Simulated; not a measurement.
# MgO: thermal expansion from first principles

Periclase (MgO, space group Fm3̄m, No. 225), a = 4.159 Å. Computed with LDA phonons from the program in the quasi-harmonic approximation.

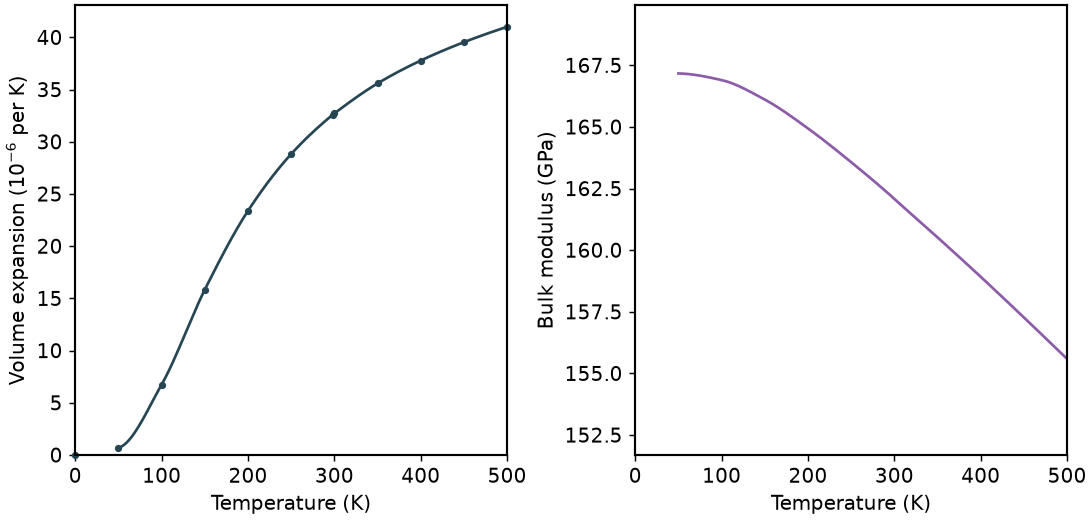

At 300 K the volume grows by 32.7 × 10⁻⁶ per kelvin, which is 10.9 × 10⁻⁶ for a length. The bulk modulus falls from 167 GPa near 0 K to 156 GPa at 500 K. The quasi-harmonic approximation behind this lets the phonons depend on the volume and on nothing else, which fails near melting.

The run (DFPT phonons and thermal expansion, LDA, MgO, 2 atoms, k-mesh 12×12×12, cutoff 487.2 eV, q-mesh 4×4×4) took 6.5 min on 4 threads of Intel Xeon Platinum 8488C (Sapphire Rapids), shared host.
